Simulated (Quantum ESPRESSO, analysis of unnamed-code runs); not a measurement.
# GaP (F-43m):C_P (−1), modes by finite differences (Quantum ESPRESSO)

Aim: the highest vibrational modes at C_P in GaP (F-43m), charge −1, from forces under small displacements. Model: a cell of 54 host atoms with 1 P taken out and 1 C put in.

Main program and level: Quantum ESPRESSO 7.5; Quantum ESPRESSO plane-wave DFT, PBE, GBRV 1.5 PBE potentials; relaxation and finite-displacement force constants of a defect supercell.

### 1. The structure

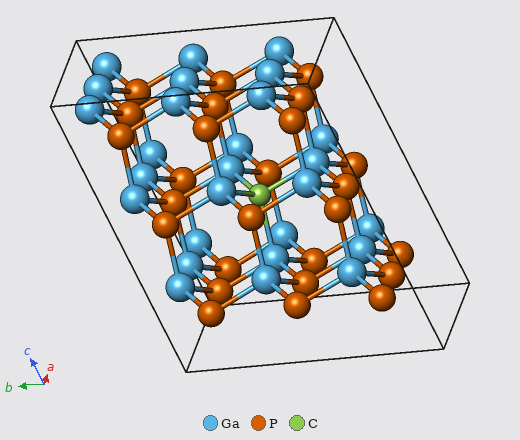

The cell as given, from a free direction (gallium blue, phosphorus orange, carbon green).

The cell holds 54 atoms: 27 Ga, 26 P and 1 C. Its edges and angles: a = 11.657 Å, b = 11.657 Å, c = 11.657 Å, α = 60.0°, β = 60.0°, γ = 60.0°. It derives from GaP. Nearest the centre at fractional (0.583, 0.583, 0.250): C26 at 0.01 Å, Ga45 at 2.35 Å, Ga51 at 2.37 Å, Ga33 at 2.38 Å, Ga49 at 2.41 Å, P38 at 3.87 Å, P30 at 3.88 Å, P10 at 3.88 Å. The cell carries charge −1.

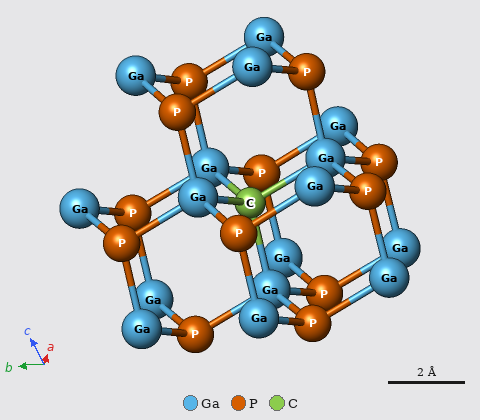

The atoms within 5 Å of the centre.

The host's cell was relaxed beforehand at this level; the supercell's shortest repeat is 11.7 Å, and it is sampled at the zone centre.

### 2. Relaxation

Harmonic modes want a structure without forces; the start is slightly displaced and has no symmetry.

The input, pw.in:

```
&CONTROL
  calculation = 'relax'
  prefix = 'pwscf'
  outdir = './tmp'
  pseudo_dir = './pseudo'
  tprnfor = .true.
  disk_io = 'low'
  nstep = 90
  forc_conv_thr = 0.00047
  etot_conv_thr = 0.0001
/
&SYSTEM
  ibrav = 0
  nat = 54
  ntyp = 3
  ecutwfc = 45
  ecutrho = 360
  nbnd = 332
  occupations = 'smearing'
  smearing = 'fd'
  degauss = 0.00073499
  tot_charge = -1
  nosym = .true.
/
&ELECTRONS
  conv_thr = 5d-08
  electron_maxstep = 100
  mixing_beta = 0.5
/
&IONS
  ion_dynamics = 'bfgs'
/
ATOMIC_SPECIES
Ga    69.7230 ga_pbe_v1.4.uspp.F.UPF
P     30.9738 p_pbe_v1.5.uspp.F.UPF
C     12.0110 c_pbe_v1.2.uspp.F.UPF
CELL_PARAMETERS angstrom
   0.0000000000    8.2425053631    8.2425053631
   8.2425053631    0.0000000000    8.2425053631
   8.2425053631    8.2425053631    0.0000000000
ATOMIC_POSITIONS crystal
Ga     0.0000212716   -0.0005201573    0.0005223960
P      0.2494943356    0.2487010312    0.2496782385
Ga     0.0007168923   -0.0016126269    0.3350554117
P      0.2513350346    0.2493144409    0.5828897305
Ga    -0.0009691842    0.0009159507    0.6659425525
P      0.2477278145    0.2514394003    0.9164926035
Ga    -0.0011192441    0.3311009235   -0.0012275019
P      0.2493074700    0.5845195197    0.2483859865
Ga    -0.0026027660    0.3313560119    0.3355959159
P      0.2505491361    0.5829904009    0.5826959335
Ga     0.0000672096    0.3314853804    0.6657300249
P      0.2509665155    0.5808972380    0.9176308117
Ga     0.0003032856    0.6653013245    0.0013061580
P      0.2502601890    0.9165225500    0.2499408375
Ga     0.0024203983    0.6667191028    0.3310514977
P      0.2522983437    0.9145855276    0.5825989243
Ga     0.0030974927    0.6649563609    0.6672096021
P      0.2516837976    0.9160323490    0.9151184764
Ga     0.3340659762   -0.0008536935    0.0005101411
P      0.5834203331    0.2486834064    0.2525308741
Ga     0.3328427260    0.0007222148    0.3329807973
P      0.5837079436    0.2492683454    0.5819044897
Ga     0.3323532888   -0.0014285577    0.6697308263
P      0.5828320834    0.2468753746    0.9183451741
Ga     0.3348100366    0.3341441900   -0.0016537494
C      0.5820729218    0.5839229976    0.2506649371
Ga     0.3345578092    0.3313299227    0.3348814296
P      0.5838205933    0.5826262911    0.5834877273
Ga     0.3324886529    0.3341570466    0.6654839287
P      0.5853922924    0.5824628876    0.9167298678
Ga     0.3336542204    0.6657272731    0.0008954562
P      0.5829019018    0.9181597578    0.2504216052
Ga     0.3332872635    0.6636404835    0.3340103037
P      0.5840894061    0.9142728742    0.5820231629
Ga     0.3344698027    0.6640165983    0.6696152840
P      0.5845365726    0.9163606302    0.9158372287
Ga     0.6672789854    0.0006660480   -0.0009870779
P      0.9151809854    0.2513415843    0.2496045618
Ga     0.6659114967    0.0012280343    0.3321695153
P      0.9185072197    0.2485102127    0.5832617813
Ga     0.6659396929    0.0005111234    0.6663180663
P      0.9177851178    0.2495418574    0.9134892406
Ga     0.6677850273    0.3290373652    0.0004223273
P      0.9159175821    0.5855000531    0.2492104194
Ga     0.6662857412    0.3359875035    0.3309174728
P      0.9150457138    0.5844558037    0.5848345321
Ga     0.6669244476    0.3350747991    0.6646342694
P      0.9163922402    0.5821640912    0.9168479350
Ga     0.6672175464    0.6684034457   -0.0028761288
P      0.9176979069    0.9156596750    0.2507265777
Ga     0.6664914959    0.6658223093    0.3329139908
P      0.9160450587    0.9167424666    0.5832720176
Ga     0.6686919486    0.6676514966    0.6631730582
P      0.9166252343    0.9173219773    0.9147898223
K_POINTS gamma
```

Started as:

```
$ OMP_NUM_THREADS=1 mpirun -n 4 pw.x -in pw.in > pw.out
```

Log:

```text
[shortened: banners, details of potentials and solvers, and blank lines are left out]
     gamma-point specific algorithms are used
     one sub-group per band group will be used
     scalapack distributed-memory algorithm (size of sub-group:  2*  2 procs)
     bravais-lattice index     =            0
     lattice parameter (alat)  =      22.0279  a.u.
     unit-cell volume          =    7557.9552 (a.u.)^3
     number of atoms/cell      =           54
     number of atomic types    =            3
     number of electrons       =       648.00
     number of Kohn-Sham states=          332
     kinetic-energy cutoff     =      45.0000  Ry
     charge density cutoff     =     360.0000  Ry
     scf convergence threshold =      5.0E-08
     mixing beta               =       0.5000
     number of iterations used =            8  plain     mixing
     energy convergence thresh.=      1.0E-04
     force convergence thresh. =      4.7E-04
     Exchange-correlation= SLA  PW   PBE  PBE
                           (   1   4   3   4   0   0   0)
     nstep                     =           90
     crystal axes: (cart. coord. in units of alat)
               a(1) = (   0.000000   0.707107   0.707107 )
               a(2) = (   0.707107   0.000000   0.707107 )
               a(3) = (   0.707107   0.707107   0.000000 )
     PseudoPot. # 1 for Ga read from file:
     ga_pbe_v1.4.uspp.F.UPF
     Pseudo is Ultrasoft + core correction, Zval = 19.0
[...]
PseudoPot. # 2 for P  read from file:
     p_pbe_v1.5.uspp.F.UPF
     Pseudo is Ultrasoft + core correction, Zval =  5.0
[...]
PseudoPot. # 3 for C  read from file:
     c_pbe_v1.2.uspp.F.UPF
     Pseudo is Ultrasoft + core correction, Zval =  4.0
     atomic species   valence    mass     pseudopotential
     Ga               19.00    69.72300     Ga( 1.00)
     P                 5.00    30.97380     P ( 1.00)
     C                 4.00    12.01100     C ( 1.00)
     No symmetry found
     site n.     atom                  positions (alat units)
         1        Ga     tau(   1) = (   0.0000016   0.0003844  -0.0003528  )
         2        P      tau(   2) = (   0.3524074   0.3529683   0.3522773  )
         3        Ga     tau(   3) = (   0.2357797   0.2374269  -0.0006334  )
         4        P      tau(   4) = (   0.5884572   0.5898860   0.3540126  )
[...]
number of k points=     1  Fermi-Dirac smearing, width (Ry)=  0.0007
                       cart. coord. in units 2pi/alat
        k(    1) = (   0.0000000   0.0000000   0.0000000), wk =   2.0000000
     Dense  grid:   435796 G-vectors     FFT dimensions: ( 135, 135, 135)
     Smooth grid:   154182 G-vectors     FFT dimensions: (  96,  96,  96)
     starting charge     619.9958, renormalised to     648.0000
     Self-consistent Calculation
     iteration #  1     ecut=    45.00 Ry     beta= 0.50
     total energy              =  -11513.44459511 Ry
     estimated scf accuracy    <     221.38501104 Ry
     iteration #  2     ecut=    45.00 Ry     beta= 0.50
     total energy              =  -11619.50903302 Ry
     estimated scf accuracy    <      89.74424970 Ry
     iteration #  3     ecut=    45.00 Ry     beta= 0.50
     total energy              =  -11628.23605460 Ry
     estimated scf accuracy    <      24.22918879 Ry
[...]
estimated scf accuracy    <       0.00006603 Ry
[... 127 further cycles ...]
     iteration #  5     ecut=    45.00 Ry     beta= 0.50
     total energy              =  -11629.16499487 Ry
     estimated scf accuracy    <       0.00000002 Ry
     iteration #  6     ecut=    45.00 Ry     beta= 0.50
     total energy              =  -11629.16499488 Ry
     estimated scf accuracy    <          2.3E-09 Ry
     iteration #  7     ecut=    45.00 Ry     beta= 0.50
     End of self-consistent calculation
          k = 0.0000 0.0000 0.0000 ( 19259 PWs)   bands (ev):
   -86.7822 -86.7821 -86.7819 -86.7818 -86.7817 -86.7816 -86.7776 -86.7775
   -86.7775 -86.7773 -86.7773 -86.7773 -86.7729 -86.7728 -86.7728 -86.7726
   -86.7726 -86.7724 -86.7498 -86.7496 -86.7495 -86.7492 -86.7477 -86.7475
   -86.7473 -86.7473 -86.7472 -86.7471 -86.7471 -86.7470 -86.7334 -86.7332
[...]
the Fermi energy is     7.7709 ev
!    total energy              =  -11629.16499488 Ry
     estimated scf accuracy    <          4.8E-10 Ry
     smearing contrib. (-TS)   =      -0.00000000 Ry
     internal energy E=F+TS    =  -11629.16499488 Ry
     The total energy is F=E-TS. E is the sum of the following terms:
     one-electron contribution =  -10809.94947849 Ry
     hartree contribution      =    5625.66583767 Ry
     xc contribution           =   -1469.63850787 Ry
     ewald contribution        =   -4975.24284618 Ry
     convergence has been achieved in   7 iterations
     Forces acting on atoms (cartesian axes, Ry/au):
     atom    1 type  1   force =     0.00011981   -0.00014212    0.00007022
     atom    2 type  2   force =    -0.00036827   -0.00027591    0.00034855
     atom    3 type  1   force =    -0.00010770    0.00017816    0.00015126
     atom    4 type  2   force =     0.00004956    0.00003006   -0.00004434
[...]
Total force =     0.002081     Total SCF correction =     0.000197
     Energy error            =      9.9E-06 Ry
     Gradient error          =      5.6E-04 Ry/Bohr
     number of scf cycles    =  16
     number of bfgs steps    =  15
     energy             old  =  -11629.1649850103 Ry
     energy             new  =  -11629.1649948790 Ry
     CASE: energy            _new < energy            _old
     new trust radius        =       0.0024599058 bohr
     new conv_thr            =       0.0000000005 Ry
ATOMIC_POSITIONS (crystal)
Ga               0.0006525947       -0.0005090044       -0.0008709599
P                0.2499196190        0.2494806143        0.2501047580
Ga               0.0006413138        0.0003426334        0.3325035195
P                0.2507559037        0.2498358345        0.5826455471
[...]
Self-consistent Calculation
     iteration #  1     ecut=    45.00 Ry     beta= 0.50
     total energy              =  -11629.16499971 Ry
     estimated scf accuracy    <       0.00000601 Ry
     iteration #  2     ecut=    45.00 Ry     beta= 0.50
     total energy              =  -11629.16500066 Ry
     estimated scf accuracy    <       0.00000469 Ry
     iteration #  3     ecut=    45.00 Ry     beta= 0.50
     total energy              =  -11629.16500156 Ry
     estimated scf accuracy    <       0.00000034 Ry
[...]
estimated scf accuracy    <       0.00000012 Ry
     iteration #  5     ecut=    45.00 Ry     beta= 0.50
     total energy              =  -11629.16500164 Ry
     estimated scf accuracy    <       0.00000002 Ry
     iteration #  6     ecut=    45.00 Ry     beta= 0.50
     total energy              =  -11629.16500164 Ry
     estimated scf accuracy    <          1.8E-09 Ry
     iteration #  7     ecut=    45.00 Ry     beta= 0.50
     End of self-consistent calculation
          k = 0.0000 0.0000 0.0000 ( 19259 PWs)   bands (ev):
   -86.7820 -86.7819 -86.7819 -86.7817 -86.7816 -86.7814 -86.7774 -86.7774
   -86.7773 -86.7773 -86.7772 -86.7771 -86.7728 -86.7728 -86.7726 -86.7725
   -86.7724 -86.7724 -86.7500 -86.7499 -86.7498 -86.7494 -86.7478 -86.7476
   -86.7476 -86.7475 -86.7474 -86.7473 -86.7473 -86.7472 -86.7340 -86.7338
[...]
the Fermi energy is     7.7701 ev
!    total energy              =  -11629.16500164 Ry
     estimated scf accuracy    <          4.4E-10 Ry
     smearing contrib. (-TS)   =      -0.00000000 Ry
     internal energy E=F+TS    =  -11629.16500164 Ry
     The total energy is F=E-TS. E is the sum of the following terms:
     one-electron contribution =  -10810.10165360 Ry
     hartree contribution      =    5625.74130928 Ry
     xc contribution           =   -1469.63876337 Ry
     ewald contribution        =   -4975.16589395 Ry
     convergence has been achieved in   7 iterations
     Forces acting on atoms (cartesian axes, Ry/au):
     atom    1 type  1   force =     0.00012563   -0.00006684    0.00005071
     atom    2 type  2   force =    -0.00030319   -0.00024743    0.00032070
     atom    3 type  1   force =    -0.00006571    0.00016839    0.00035197
     atom    4 type  2   force =     0.00007065    0.00003148   -0.00010044
[...]
Total force =     0.001743     Total SCF correction =     0.000219
     SCF correction compared to forces is large: reduce conv_thr to get better values
     Energy error            =      6.8E-06 Ry
     Gradient error          =      4.5E-04 Ry/Bohr
     bfgs converged in  17 scf cycles and  16 bfgs steps
     (criteria: energy <  1.0E-04 Ry, force <  4.7E-04 Ry/Bohr)
     End of BFGS Geometry Optimization
     Final energy             =  -11629.1650016435 Ry
Begin final coordinates
ATOMIC_POSITIONS (crystal)
Ga               0.0006525947       -0.0005090044       -0.0008709599
P                0.2499196190        0.2494806143        0.2501047580
Ga               0.0006413138        0.0003426334        0.3325035195
P                0.2507559037        0.2498358345        0.5826455471
[...]
End final coordinates
   JOB DONE.
```

Run time: 26 min. Hardware: 4 MPI ranks of Arm Neoverse V1, shared host; peak memory 2.6 GiB; 1.7 h of CPU time.

Step by step:

```
step  energy less that of the first step (eV)
   0                                   0.0000
   1                                  -0.6699
   2                                  -1.2375
   3                                  -1.8081
   4                                  -2.0310
   5                                  -2.0756
   6                                  -2.1175
   7                                  -2.1302
   8                                  -2.1330
   9                                  -2.1346
  10                                  -2.1354
  11                                  -2.1356
  12                                  -2.1358
  13                                  -2.1361
  14                                  -2.1363
  15                                  -2.1365
  16                                  -2.1366
```

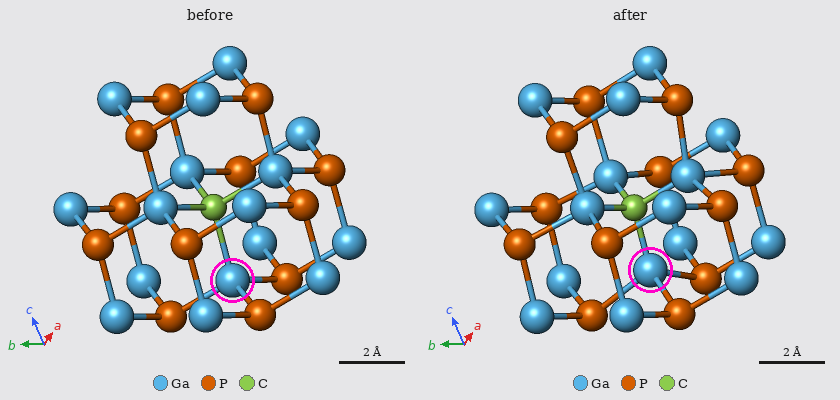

Before and after: the atoms that start within 5 Å of the centre. Ga49, which moves most, is ringed if it is among them.

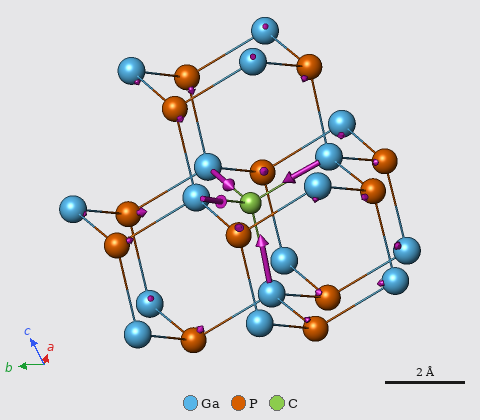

Displacements in the relaxation near the centre, exaggerated; the longest in the cell stands for 0.34 Å.

The atoms that moved most (Å):

```
atom      dx      dy      dz  length
Ga49   0.188   0.202  -0.203   0.343
Ga33  -0.167   0.178   0.208   0.321
Ga51  -0.177  -0.180  -0.176   0.307
Ga45   0.176  -0.164   0.162   0.290
 P32  -0.057   0.011  -0.046   0.074
  P8   0.010   0.058   0.031   0.066
 P28  -0.038  -0.041   0.013   0.057
 Ga7   0.041   0.024   0.031   0.057
```

First to last step the energy falls by 2.137 eV; the largest move, 0.34 Å, is that of Ga49.

### 3. Displaced atoms

Forces at +u and −u give one row of force constants by a central difference; the threshold is tighter, since small differences of forces are read.

5 atoms, the light atom and those nearest to it (C26, Ga33, Ga45, Ga49 and Ga51) are moved by ±0.015 Å along x, y and z, one at a time: 30 runs. The first:

The input, pw.in:

```
&CONTROL
  calculation = 'scf'
  prefix = 'pwscf'
  outdir = './tmp'
  pseudo_dir = './pseudo'
  tprnfor = .true.
  disk_io = 'low'
/
&SYSTEM
  ibrav = 0
  nat = 54
  ntyp = 3
  ecutwfc = 45
  ecutrho = 360
  nbnd = 332
  occupations = 'smearing'
  smearing = 'fd'
  degauss = 0.00073499
  tot_charge = -1
  nosym = .true.
/
&ELECTRONS
  conv_thr = 1d-09
  electron_maxstep = 100
  mixing_beta = 0.5
  startingpot = 'file'
  startingwfc = 'file'
/
ATOMIC_SPECIES
Ga    69.7230 ga_pbe_v1.4.uspp.F.UPF
P     30.9738 p_pbe_v1.5.uspp.F.UPF
C     12.0110 c_pbe_v1.2.uspp.F.UPF
CELL_PARAMETERS angstrom
   0.0000000000    8.2425053631    8.2425053631
   8.2425053631    0.0000000000    8.2425053631
   8.2425053631    8.2425053631    0.0000000000
ATOMIC_POSITIONS crystal
Ga     0.0006525947   -0.0005090044   -0.0008709599
P      0.2499196190    0.2494806143    0.2501047580
[... 23 atom lines left out ...]
C      0.5825481978    0.5840478594    0.2505951271
[... 5 atom lines left out ...]
P      0.5842138416    0.9112481380    0.2504401662
Ga     0.3668253579    0.6553389934    0.3220539191
[... 11 atom lines left out ...]
Ga     0.6555280054    0.3664481100    0.3218019033
[... 3 atom lines left out ...]
Ga     0.6557591451    0.6551883893    0.0331178185
[... 1 atom line left out ...]
Ga     0.6556673126    0.6553451573    0.3219333907
[... 2 atom lines left out ...]
P      0.9164696537    0.9155103383    0.9170351602
K_POINTS gamma
```

Log:

```text
[shortened: banners, details of potentials and solvers, and blank lines are left out]
[banner, memory and clock lines left out]
     gamma-point specific algorithms are used
     one sub-group per band group will be used
     bravais-lattice index     =            0
     lattice parameter (alat)  =      22.0279  a.u.
     unit-cell volume          =    7557.9552 (a.u.)^3
     number of atoms/cell      =           54
     number of atomic types    =            3
     number of electrons       =       648.00
     number of Kohn-Sham states=          332
     kinetic-energy cutoff     =      45.0000  Ry
     charge density cutoff     =     360.0000  Ry
     scf convergence threshold =      1.0E-09
     mixing beta               =       0.5000
     number of iterations used =            8  plain     mixing
     Exchange-correlation= SLA  PW   PBE  PBE
                           (   1   4   3   4   0   0   0)
     crystal axes: (cart. coord. in units of alat)
[...]
The initial density is read from file :
     ./tmp/pwscf.save/charge-density
     Self-consistent Calculation
     iteration #  1     ecut=    45.00 Ry     beta= 0.50
     total energy              =  -11629.16265901 Ry
     estimated scf accuracy    <       0.00786333 Ry
     iteration #  2     ecut=    45.00 Ry     beta= 0.50
[...]
total energy              =  -11629.16490125 Ry
     estimated scf accuracy    <          3.4E-09 Ry
     iteration # 10     ecut=    45.00 Ry     beta= 0.50
[...]
k = 0.0000 0.0000 0.0000 ( 19259 PWs)   bands (ev):
   -86.7837 -86.7819 -86.7819 -86.7817 -86.7813 -86.7799 -86.7791 -86.7774
[...]
the Fermi energy is     7.7700 ev
!    total energy              =  -11629.16490125 Ry
     estimated scf accuracy    <          8.7E-10 Ry
[...]
convergence has been achieved in  10 iterations
     Forces acting on atoms (cartesian axes, Ry/au):
     atom    1 type  1   force =     0.00010687   -0.00003080    0.00002125
[...]
Total force =     0.008314     Total SCF correction =     0.000234
```

The job ended after 89 s (4 MPI ranks; peak memory 2.3 GiB).

Force on C26 when it is itself moved (eV/Å):

```
move       Fx       Fy       Fz
  −x   0.1839   0.0047  -0.0051
  +x  -0.1827   0.0042  -0.0045
  −y   0.0008   0.1874  -0.0049
  +y   0.0004  -0.1785  -0.0048
  −z   0.0003   0.0044   0.1784
  +z   0.0009   0.0045  -0.1880
```

The 30 runs took 58 min together.

### 4. The modes

The force constants among the moved atoms are symmetrised, corrected on the diagonal by the sum over all atoms, weighted by the masses and diagonalised.

Frequencies (cm⁻¹): 144, 144, 144, 163, 163, 163, 189, 189, 192, 192, 192, 245, 540, 541, 541.

The highest, neighbours within 1.3 cm⁻¹ together:

```
mode (cm⁻¹)  modes   mostly on  share
        541      3         C26   0.94
        245      1  4 Ga atoms   1.00
        192      3  4 Ga atoms   1.00
        189      2  4 Ga atoms   1.00
        163      3  4 Ga atoms   1.00
```

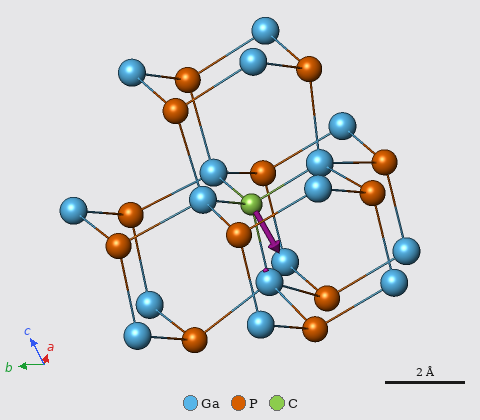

Displacements in the mode at 541 cm⁻¹; arrows are exaggerated.

With one mass changed (modes that lie mostly on that atom and can be followed):

```
atom  new mass (u)  mode (cm⁻¹)  with the new mass (cm⁻¹)  old over new
 C26        13.003          542                       522         1.038
 C26        13.003          541                       521         1.038
 C26        13.003          540                       520         1.038
```

### 5. Summary of results

- atoms displaced: 5
- highest modes: 541 (3 modes), 245, 192 (3 modes), 189 (2 modes) cm⁻¹
- highest mode lies on: C26, share 0.94

In words: The highest mode lies at 541 cm⁻¹, with a share of 0.94 on C26. In the relaxed cell the nearest neighbours of C26 are Ga49 at 2.06 Å, Ga33 at 2.06 Å and Ga51 at 2.06 Å. A mass of 13.00 u on C26 moves the 542 cm⁻¹ mode to 522 cm⁻¹, a ratio of 1.038 against 1.040 for the atom alone on a fixed wall. The host's spectrum isn't part of this session; modes inside it are discrete here only because the other atoms are held. The runs told in this session's steps took 84 min of wall time together, on 4 MPI ranks. Limits: harmonic modes at zero temperature, one cell at the zone centre, and PBE's own bond lengths, which move frequencies by a few per cent; hydrogen in a bridge or a short hydrogen bond is strongly anharmonic, and modes on the outer displaced atoms depend on the cut.

[Logs are printed without paths, hosts, clocks, repeated set-up lines and the standing remarks that a program may print on its own settings, such as how far it seeks lower states.]

[Hosts, paths, dates, database ids (printed as entryN), source tags and the programs' standing remarks are cut or masked in the printed files.]
